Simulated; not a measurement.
# SnO2: deformation potentials from strained cells

Wanted: volume and shear deformation potentials of SnO2, with elastic constants from the same runs. The cell was relaxed beforehand at this level; its volume lies 3.6 % under that of the starting entry.

Main program and level: unnamed code; DFT PBEsol, scalar-relativistic, plane waves, PAW; PAW set soft_1.

## (1) Starting point

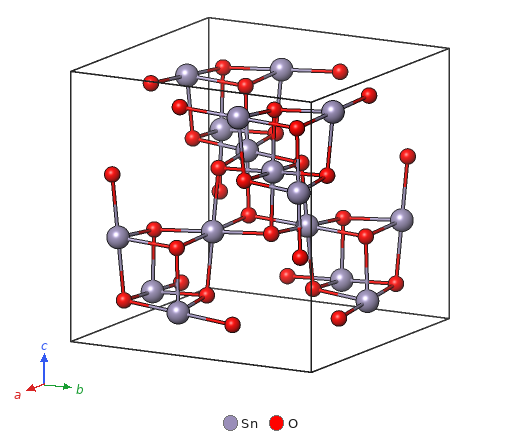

The cell as given, from a free direction (tin purple, oxygen red). This picture shows the conventional cell, with its axes.

## (2) Tighter thresholds

The runs that follow take small differences, which need a base closer to rest than an ordinary relaxation gives.

File input.yaml:

```yaml
crystal:
  lattice:
    - [0.0, 4.4691677559, 4.4691677559]
    - [4.4691677559, 0.0, 4.4691677559]
    - [4.4691677559, 4.4691677559, 0.0]
  atoms:
    - { symbol: Sn, position: [0.125, 0.125, 0.625] }
    - { symbol: Sn, position: [0.625, 0.125, 0.125] }
    - { symbol: Sn, position: [0.125, 0.625, 0.125] }
    - { symbol: Sn, position: [0.125, 0.125, 0.125] }
    - { symbol: O, position: [0.8906378909, 0.8906378909, 0.8906378909] }
    - { symbol: O, position: [0.8906378909, 0.3280863274, 0.8906378909] }
    - { symbol: O, position: [0.8906378909, 0.8906378909, 0.3280863274] }
    - { symbol: O, position: [0.3280863274, 0.8906378909, 0.8906378909] }
    - { symbol: O, position: [0.9219136726, 0.3593621091, 0.3593621091] }
    - { symbol: O, position: [0.3593621091, 0.3593621091, 0.9219136726] }
    - { symbol: O, position: [0.3593621091, 0.9219136726, 0.3593621091] }
    - { symbol: O, position: [0.3593621091, 0.3593621091, 0.3593621091] }
kpoints:
  mp_grid: { grid: [6, 6, 6] }
hamiltonian:
  xc: pbesol
  pseudopotentials: { kind: paw, paw: { folder: soft_1 }, xc_functional: pbe }
scf:
  occupations: { method: fixed }
output:
  forces: true
  stress: true
  eigenvalues: true
basis:
  ecutwfc: 600.0
relax:
  adjacent_minimum: "off"
  f_tol: 0.001
  max_steps: 60
  cell: { stress_tol: 0.01 }
```

Launch:

```console
dft run input.yaml --threads 4 --pin off --max-ram 10240MiB --backend cpu --events-out ev --progress --plain --runs-dir out
```

Numbers of over 12 decimals in the logs are rounded to 6 here.

Output:

```text
Engine: dft, aarch64-unknown-linux-gnu
Pseudopotentials: kind: paw
Pseudopotential: Sn, paw, valence charge 14, recommended cutoff 420 eV (normal), soft_1/Sn.paw
Pseudopotential: O, paw, valence charge 6, recommended cutoff 420 eV (normal), soft_1/O.paw
Functional definition: PBEsol
  exchange = pbesol_x
  correlation = pbesol_c
Crystal: 12 atoms, lattice volume = 178.529 Å³
[...]
- { symbol: O, position: [0.890638, 0.328086, 0.890638] }
    - { symbol: O, position: [0.890638, 0.890638, 0.328086] }
    - { symbol: O, position: [0.328086, 0.890638, 0.890638] }
    - { symbol: O, position: [0.921913672625, 0.359362109125, 0.359362109125] }
    - { symbol: O, position: [0.359362109125, 0.359362109125, 0.921913672625] }
    - { symbol: O, position: [0.359362109125, 0.921913672625, 0.359362109125] }
    - { symbol: O, position: [0.359362109125, 0.359362109125, 0.359362109125] }
[key lines of the parts left out:]
SCF converged after 8 iterations
Free energy (F): -28283.971764 eV
Fermi energy:    5.501770 eV
P = ⅓ Tr σ = -0.0025 GPa (-0.025 kbar)
```

Wall time 11 s (4 threads of Arm Neoverse V2, shared host); peak memory 0.87 GiB.

Little changed from the start: no atom moved by 0.005 Å and no cell edge by 0.1 %.

Numbers from this step:

| Item | Value |
| --- | --- |
| free energy | -28283.9718 eV |
| pressure | -0.002548 GPa |
| energy per atom | -2356.9976 eV |
| volume per atom | 14.88 Å³/atom |
| VBM k | 0, 0, 0 |
| CBM k | 0, 0, 0 |
| gap on the ground-state mesh | 1.991 eV |
| direct gap on the ground-state mesh | 1.991 eV |

## (3) Effective masses

The curvature is taken from levels at small steps around each extremum, in 13 directions and at two step lengths.

input.yaml, as its differences from that of step 2:

```diff
@@ -24,13 +24,24 @@
 scf:
-  occupations: { method: fixed }
+  occupations: { method: gaussian, width: 0.01 }
+  n_extra_bands: 18
 output:
-  forces: true
-  stress: true
   eigenvalues: true
+  eigenstates:
+    kpoints:
+      - [0.0, 0.0, 0.0]
+      - [0.0, 0.005690321, 0.005690321]
+      - [0.005690321, 0.0, 0.005690321]
+      - [0.005690321, 0.005690321, 0.0]
+      - [0.004023665, 0.004023665, 0.008047329]
+      - [-0.004023665, 0.004023665, 0.0]
+      - [0.004023665, 0.008047329, 0.004023665]
+      - [-0.004023665, 0.0, 0.004023665]
+      [... 98 more points cut here ...]
 basis:
   ecutwfc: 600.0
-relax:
-  adjacent_minimum: "off"
-  f_tol: 0.001
-  max_steps: 60
-  cell: { stress_tol: 0.01 }
+checkpoint:
+  read: start.run
+  write: ck
+  compress: false
+  write_wavefunctions: false
+  write_every: 100000
```

Output:

```text
Warning: checkpoint.read: basis.xc_grid differs: saved 2, current 1 (points along each axis for each point of the dense box; where the key is left out runs that use forces, runs that use the stress, dielectric runs by a finite field, finite-displacement phonons, runs of phonons.displacement_patterns under a GGA or a meta-GGA, phonons by method: dfpt, dielectric runs by the response, runs on support functions, runs on [...]
[...]
--- Band table (eV; the first three rows and the last of 16) ---
  k-point 0: bands = [... 48 lower, 5.0972, 5.5018, 5.5018, 5.5018, 7.4933, 11.0007, 11.0007, 11.0007, ... 14 higher]
  k-point 1: bands = [... 48 lower, 5.1230, 5.4370, 5.4659, 5.4659, 7.9110, 11.0392, 11.0925, 11.0925, ... 14 higher]
  k-point 2: bands = [... 48 lower, 5.1749, 5.2922, 5.3765, 5.3765, 8.7169, 10.9598, 11.2755, 11.2755, ... 14 higher]
  k-point 15: bands = [... 48 lower, 5.0958, 5.0958, 5.3950, 5.3950, 10.1857, 10.1857, 11.5031, 11.5031, ... 14 higher]
[key lines of the parts left out:]
SCF converged after 2 iterations
Free energy (F): -28283.971846 eV
Fermi energy:    6.497539 eV
```

Run time: 29 s. Hardware: 4 threads; peak memory 1.4 GiB; 1.9 min of CPU time.

This step gave:

* energy per atom: -2356.9977 eV
* gap: 1.992 eV
* least direct gap at the extrema: 1.992 eV

Principal masses from central differences at 0.008 and 0.03 1/Å; none where several bands meet, where no mass tensor could be fitted or where the gap at the point is too small for a parabola. Band extrema:

```csv
band,point,k1,k2,k3,valleys in the zone,degeneracy,E - E_VBM (eV),direct gap there (eV),m1 (m_e),m2 (m_e),m3 (m_e),DOS mass of one valley (m_e),conductivity mass (m_e),non-parabolicity (1/eV)
conduction,Γ,0,0,0,1,1,1.992,1.992,0.324,0.324,0.324,0.324,0.324,-
valence,Γ,0,0,0,1,3,0,1.992,-,-,-,-,-,-
```

The refined gap is 1.992 eV, within a few meV of the value on the ground-state mesh. The valence top is threefold here, which spin–orbit coupling would split.

## (4) Strained cell: uniform, +0.5 %

Uniform scaling of the cell gives the volume potentials and the stiffness against it.

The cell differs from the one that the last finished run ended in (a 6.320 → 6.352 Å, b 6.320 → 6.352 Å, c 6.320 → 6.352 Å).

File input.yaml:

```yaml
crystal:
  lattice:
    - [0.0, 4.4915135947, 4.4915135947]
    - [4.4915135947, 0.0, 4.4915135947]
    - [4.4915135947, 4.4915135947, 0.0]
  atoms:
    - { symbol: Sn, position: [0.125, 0.125, 0.625] }
    - { symbol: Sn, position: [0.625, 0.125, 0.125] }
    - { symbol: Sn, position: [0.125, 0.625, 0.125] }
    - { symbol: Sn, position: [0.125, 0.125, 0.125] }
    - { symbol: O, position: [0.8906378909, 0.8906378909, 0.8906378909] }
    - { symbol: O, position: [0.8906378909, 0.3280863274, 0.8906378909] }
    - { symbol: O, position: [0.8906378909, 0.8906378909, 0.3280863274] }
    - { symbol: O, position: [0.3280863274, 0.8906378909, 0.8906378909] }
    - { symbol: O, position: [0.9219136726, 0.3593621091, 0.3593621091] }
    - { symbol: O, position: [0.3593621091, 0.3593621091, 0.9219136726] }
    - { symbol: O, position: [0.3593621091, 0.9219136726, 0.3593621091] }
    - { symbol: O, position: [0.3593621091, 0.3593621091, 0.3593621091] }
kpoints:
  mp_grid: { grid: [4, 4, 4] }
hamiltonian:
  xc: pbesol
  pseudopotentials: { kind: paw, paw: { folder: soft_1 }, xc_functional: pbe }
scf:
  occupations: { method: gaussian, width: 0.01 }
  n_extra_bands: 13
output:
  forces: true
  stress: true
  eigenvalues: true
  eigenstates: { kpoints: [[0.0, 0.0, 0.0], [0.0, 0.0, 0.0]] }
  write_potential: true
  volumetric_format: npy
basis:
  ecutwfc: 600.0
relax:
  adjacent_minimum: "off"
  f_tol: 0.002
  max_steps: 30
```

Output:

```text
[...]
- { symbol: O, position: [0.891290, 0.891290, 0.891290] }
    - { symbol: O, position: [0.891290, 0.326129, 0.891290] }
    - { symbol: O, position: [0.891290, 0.891290, 0.326129] }
    - { symbol: O, position: [0.326129, 0.891290, 0.891290] }
    - { symbol: O, position: [0.923871, 0.358710, 0.358710] }
    - { symbol: O, position: [0.358710, 0.358710, 0.923871] }
    - { symbol: O, position: [0.358710, 0.923871, 0.358710] }
    - { symbol: O, position: [0.358710, 0.358710, 0.358710] }
[key lines of the parts left out:]
SCF converged after 2 iterations
Free energy (F): -28283.960488 eV
Fermi energy:    6.281113 eV
P = ⅓ Tr σ = -1.3015 GPa (-13.015 kbar)
```

The job ended after 10 s (4 threads; peak memory 0.81 GiB; 39 s of CPU time).

Relaxation path:

```csv
step,energy less that of the first step (eV),largest force component (eV/Å)
1,0.0000,0.0969
2,-0.0065,0.0226
3,-0.0068,0.0000
4,-0.0068,0.0000
```

The run keeps the 48 symmetry operations that it works with, so distortions that break them were not tested.

The atoms that moved most (Å):

```csv
atom,dx,dy,dz,length
O10,0.006,0.006,-0.006,0.010
O11,0.006,-0.006,0.006,0.010
O9,-0.006,0.006,0.006,0.010
O12,-0.006,-0.006,-0.006,0.010
O7,-0.006,-0.006,0.006,0.010
O8,0.006,-0.006,-0.006,0.010
O6,-0.006,0.006,-0.006,0.010
O5,0.006,0.006,0.006,0.010
```

The relaxed structure:

```cif
data_structure
_symmetry_space_group_name_H-M 'P 1'
_symmetry_Int_Tables_number 1
_cell_length_a 6.3520
_cell_length_b 6.3520
_cell_length_c 6.3520
_cell_angle_alpha 60.000
_cell_angle_beta 60.000
_cell_angle_gamma 60.000
_cell_volume 181.22
loop_
_atom_site_label
_atom_site_type_symbol
_atom_site_fract_x
_atom_site_fract_y
_atom_site_fract_z
_atom_site_occupancy
Sn1 Sn 0.12500 0.12500 0.62500 1
Sn2 Sn 0.62500 0.12500 0.12500 1
Sn3 Sn 0.12500 0.62500 0.12500 1
Sn4 Sn 0.12500 0.12500 0.12500 1
O5 O 0.89129 0.89129 0.89129 1
O6 O 0.89129 0.32613 0.89129 1
O7 O 0.89129 0.89129 0.32613 1
O8 O 0.32613 0.89129 0.89129 1
O9 O 0.92387 0.35871 0.35871 1
O10 O 0.35871 0.35871 0.92387 1
O11 O 0.35871 0.92387 0.35871 1
O12 O 0.35871 0.35871 0.35871 1
```

From the run's Fermi level; bands 1 to 52 are filled. Levels at the listed points:

| k1 | k2 | k3 | band 50 (eV) | band 51 (eV) | band 52 (eV) | band 53 (eV) | band 54 (eV) | band 55 (eV) |
| --- | --- | --- | --- | --- | --- | --- | --- | --- |
| 0 | 0 | 0 | -0.9492 | -0.9492 | -0.9492 | 0.9492 | 4.472 | 4.472 |
| 0 | 0 | 0 | -0.9492 | -0.9492 | -0.9492 | 0.9492 | 4.472 | 4.472 |

The pressure is -1.30 GPa.

First to last step the energy falls by 0.007 eV; the largest move, 0.010 Å, is that of O9 and 7 other atoms alike.

## (5) Strained cell: uniform, -0.5 %

The same strain reversed: the difference of the two runs gives the linear term.

The cell differs from the one that the last finished run ended in (a 6.352 → 6.289 Å, b 6.352 → 6.289 Å, c 6.352 → 6.289 Å).

input.yaml, as its differences from that of step 4:

```diff
@@ -2,5 +2,5 @@
   lattice:
-    - [0.0, 4.4915135947, 4.4915135947]
-    - [4.4915135947, 0.0, 4.4915135947]
-    - [4.4915135947, 4.4915135947, 0.0]
+    - [0.0, 4.4468219171, 4.4468219171]
+    - [4.4468219171, 0.0, 4.4468219171]
+    - [4.4468219171, 4.4468219171, 0.0]
   atoms:
```

Output:

```text
[...]
Crystal: 12 atoms, lattice volume = 175.865 Å³
Basis set: ecut = 600 eV, 5961 PW (Γ), exchange–correlation on 108×108×108 points (8 copies of the dense FFT grid, shifted against one another)
Bands: 65, of which v1, the nominal top of the filled ones, is band 52 counted from 1 (51 counted from 0)
Symmetry: 48 space group operations
[...]
- { symbol: O, position: [0.889973, 0.889973, 0.889973] }
    - { symbol: O, position: [0.889973, 0.330081, 0.889973] }
    - { symbol: O, position: [0.889973, 0.889973, 0.330081] }
    - { symbol: O, position: [0.330081, 0.889973, 0.889973] }
    - { symbol: O, position: [0.919919, 0.360027, 0.360027] }
    - { symbol: O, position: [0.360027, 0.360027, 0.919919] }
    - { symbol: O, position: [0.360027, 0.919919, 0.360027] }
    - { symbol: O, position: [0.360027, 0.360027, 0.360027] }
[key lines of the parts left out:]
SCF converged after 5 iterations
Free energy (F): -28283.960261 eV
Fermi energy:    6.718197 eV
P = ⅓ Tr σ = 1.3686 GPa (13.686 kbar)
```

It took 8.4 s on 4 threads; peak memory 0.81 GiB.

Step by step:

```csv
step,energy less that of the first step (eV),largest force component (eV/Å)
1,0.0000,0.1019
2,-0.0070,0.0167
3,-0.0072,0.0001
```

The run keeps the 48 symmetry operations that it works with, so distortions that break them were not tested.

The atoms that moved most (Å):

```
atom      dx      dy      dz  length
  O5  -0.006  -0.006  -0.006   0.010
 O11  -0.006   0.006  -0.006   0.010
 O10  -0.006  -0.006   0.006   0.010
  O9   0.006  -0.006  -0.006   0.010
 O12   0.006   0.006   0.006   0.010
  O8  -0.006   0.006   0.006   0.010
  O6   0.006  -0.006   0.006   0.010
  O7   0.006   0.006  -0.006   0.010
```

Final coordinates:

```cif
data_structure
_symmetry_space_group_name_H-M 'P 1'
_symmetry_Int_Tables_number 1
_cell_length_a 6.2888
_cell_length_b 6.2888
_cell_length_c 6.2888
_cell_angle_alpha 60.000
_cell_angle_beta 60.000
_cell_angle_gamma 60.000
_cell_volume 175.86
loop_
_atom_site_label
_atom_site_type_symbol
_atom_site_fract_x
_atom_site_fract_y
_atom_site_fract_z
_atom_site_occupancy
Sn1 Sn 0.12500 0.12500 0.62500 1
Sn2 Sn 0.62500 0.12500 0.12500 1
Sn3 Sn 0.12500 0.62500 0.12500 1
Sn4 Sn 0.12500 0.12500 0.12500 1
O5 O 0.88997 0.88997 0.88997 1
O6 O 0.88997 0.33008 0.88997 1
O7 O 0.88997 0.88997 0.33008 1
O8 O 0.33008 0.88997 0.88997 1
O9 O 0.91992 0.36003 0.36003 1
O10 O 0.36003 0.36003 0.91992 1
O11 O 0.36003 0.91992 0.36003 1
O12 O 0.36003 0.36003 0.36003 1
```

From the run's Fermi level; bands 1 to 52 are filled. Levels at the listed points:

| k1 | k2 | k3 | band 50 (eV) | band 51 (eV) | band 52 (eV) | band 53 (eV) | band 54 (eV) | band 55 (eV) |
| --- | --- | --- | --- | --- | --- | --- | --- | --- |
| 0 | 0 | 0 | -1.042 | -1.042 | -1.042 | 1.042 | 4.532 | 4.532 |
| 0 | 0 | 0 | -1.042 | -1.042 | -1.042 | 1.042 | 4.532 | 4.532 |

The pressure is 1.37 GPa.

First to last step the energy falls by 0.007 eV; the largest move, 0.010 Å, is that of O5 and 7 other atoms alike.

## (6) Strained cell: along z, +0.5 %

A stretch along z lowers the symmetry: it can split degenerate edges and shift valleys on the z axis against those on x and y.

The cell differs from the one that the last finished run ended in (a 6.289 → 6.336 Å, b 6.289 → 6.336 Å, c 6.289 → 6.320 Å).

input.yaml, as its differences from that of step 5:

```diff
@@ -2,5 +2,5 @@
   lattice:
-    - [0.0, 4.4468219171, 4.4468219171]
-    - [4.4468219171, 0.0, 4.4468219171]
-    - [4.4468219171, 4.4468219171, 0.0]
+    - [0.0, 4.4691677559, 4.4915135947]
+    - [4.4691677559, 0.0, 4.4915135947]
+    - [4.4691677559, 4.4691677559, 0.0]
   atoms:
```

Output:

```text
[...]
Crystal: 12 atoms, lattice volume = 179.422 Å³
Basis set: ecut = 600 eV, 5969 PW (Γ), exchange–correlation on 108×108×108 points (8 copies of the dense FFT grid, shifted against one another)
Bands: 65, of which v1, the nominal top of the filled ones, is band 52 counted from 1 (51 counted from 0)
Symmetry: 16 space group operations
[...]
- { symbol: O, position: [0.891325, 0.891325, 0.889923] }
    - { symbol: O, position: [0.889923, 0.327428, 0.891325] }
    - { symbol: O, position: [0.891325, 0.891325, 0.327428] }
    - { symbol: O, position: [0.327428, 0.889923, 0.891325] }
    - { symbol: O, position: [0.922572, 0.360077, 0.358675] }
    - { symbol: O, position: [0.358675, 0.358675, 0.922572] }
    - { symbol: O, position: [0.360077, 0.922572, 0.358675] }
    - { symbol: O, position: [0.358675, 0.358675, 0.360077] }
[key lines of the parts left out:]
SCF converged after 5 iterations
Free energy (F): -28283.969631 eV
Fermi energy:    6.426159 eV
P = ⅓ Tr σ = -0.4412 GPa (-4.412 kbar)
```

Run time: 16 s. Hardware: 4 threads; peak memory 0.85 GiB.

Step by step:

| step | energy less that of the first step (eV) | largest force component (eV/Å) |
| --- | --- | --- |
| 1 | 0.0000 | 0.0732 |
| 2 | -0.0016 | 0.0157 |
| 3 | -0.0018 | 0.0051 |
| 4 | -0.0018 | 0.0000 |

Forces are held to the 16 operations that the run works with; a distortion that breaks them can't arise in this run.

Final coordinates:

```xyz
12
Lattice="0.0000 4.4692 4.4915 4.4692 0.0000 4.4915 4.4692 4.4692 0.0000" Properties=species:S:1:pos:R:3 pbc="T T T"
Sn    3.3519    3.3519    1.1229
Sn    1.1173    3.3519    3.3686
Sn    3.3519    1.1173    3.3686
Sn    1.1173    1.1173    1.1229
O     7.9607    7.9607    8.0068
O     5.4468    7.9607    5.4677
O     5.4468    5.4468    8.0068
O     7.9607    5.4468    5.4677
O     3.2122    5.7261    5.7610
O     5.7261    5.7261    3.2220
O     5.7261    3.2122    5.7610
O     3.2122    3.2122    3.2220
```

From the run's Fermi level; bands 1 to 52 are filled. Levels at the listed points:

| k1 | k2 | k3 | band 50 (eV) | band 51 (eV) | band 52 (eV) | band 53 (eV) | band 54 (eV) | band 55 (eV) |
| --- | --- | --- | --- | --- | --- | --- | --- | --- |
| 0 | 0 | 0 | -0.9856 | -0.9791 | -0.9791 | 0.9791 | 4.49 | 4.49 |
| 0 | 0 | 0 | -0.9856 | -0.9791 | -0.9791 | 0.9791 | 4.49 | 4.49 |

## (7) Strained cell: along z, -0.5 %

The same strain reversed: the difference of the two runs gives the linear term.

The cell differs from the one that the last finished run ended in (a 6.336 → 6.305 Å, b 6.336 → 6.305 Å, γ 59.8 → 60.2°).

input.yaml, as its differences from that of step 6:

```diff
@@ -2,4 +2,4 @@
   lattice:
-    - [0.0, 4.4691677559, 4.4915135947]
-    - [4.4691677559, 0.0, 4.4915135947]
+    - [0.0, 4.4691677559, 4.4468219171]
+    - [4.4691677559, 0.0, 4.4468219171]
     - [4.4691677559, 4.4691677559, 0.0]
```

Output:

```text
[...]
Crystal: 12 atoms, lattice volume = 177.637 Å³
Basis set: ecut = 600 eV, 5961 PW (Γ), exchange–correlation on 108×108×108 points (8 copies of the dense FFT grid, shifted against one another)
Bands: 65, of which v1, the nominal top of the filled ones, is band 52 counted from 1 (51 counted from 0)
Symmetry: 16 space group operations
[...]
- { symbol: O, position: [0.889937, 0.889937, 0.891381] }
    - { symbol: O, position: [0.891381, 0.328744, 0.889937] }
    - { symbol: O, position: [0.889937, 0.889937, 0.328744] }
    - { symbol: O, position: [0.328744, 0.891381, 0.889937] }
    - { symbol: O, position: [0.921256, 0.358619, 0.360063] }
    - { symbol: O, position: [0.360063, 0.360063, 0.921256] }
    - { symbol: O, position: [0.358619, 0.921256, 0.360063] }
    - { symbol: O, position: [0.360063, 0.360063, 0.358619] }
[key lines of the parts left out:]
SCF converged after 5 iterations
Free energy (F): -28283.969608 eV
Fermi energy:    6.572906 eV
P = ⅓ Tr σ = 0.4487 GPa (4.487 kbar)
```

Elapsed: 16 s, on 4 threads; peak memory 0.84 GiB.

The steps of the relaxation:

| step | energy less that of the first step (eV) | largest force component (eV/Å) |
| --- | --- | --- |
| 1 | 0.0000 | 0.0776 |
| 2 | -0.0017 | 0.0155 |
| 3 | -0.0019 | 0.0050 |
| 4 | -0.0019 | 0.0000 |

The run keeps the 16 symmetry operations that it works with, so distortions that break them were not tested.

The relaxed structure:

```xyz
12
Lattice="0.0000 4.4692 4.4468 4.4692 0.0000 4.4468 4.4692 4.4692 0.0000" Properties=species:S:1:pos:R:3 pbc="T T T"
Sn    3.3519    3.3519    1.1117
Sn    1.1173    3.3519    3.3351
Sn    3.3519    1.1173    3.3351
Sn    1.1173    1.1173    1.1117
O     7.9610    7.9610    7.9148
O     5.4465    7.9610    5.4257
O     5.4465    5.4465    7.9148
O     7.9610    5.4465    5.4257
O     3.2119    5.7264    5.6914
O     5.7264    5.7264    3.2023
O     5.7264    3.2119    5.6914
O     3.2119    3.2119    3.2023
```

From the run's Fermi level; bands 1 to 52 are filled. Levels at the listed points:

```csv
k1,k2,k3,band 50 (eV),band 51 (eV),band 52 (eV),band 53 (eV),band 54 (eV),band 55 (eV)
0,0,0,-1.015,-1.015,-1.009,1.009,4.506,4.513
0,0,0,-1.015,-1.015,-1.009,1.009,4.506,4.513
```

From the first step to the last the energy fell by 0.002 eV, and the largest move was 0.006 Å (O5 and 7 other atoms alike).

[end of part 1 of 2]

[Launcher and loader lines and one remark on files are left out of these logs.]

[Logs are printed without paths, hosts, clocks, repeated set-up lines and the standing remarks that a program may print on its own settings, such as how far it seeks lower states.]

[Hosts, paths, dates, database ids (printed as entryN), source tags and the programs' standing remarks are cut or masked in the printed files.]
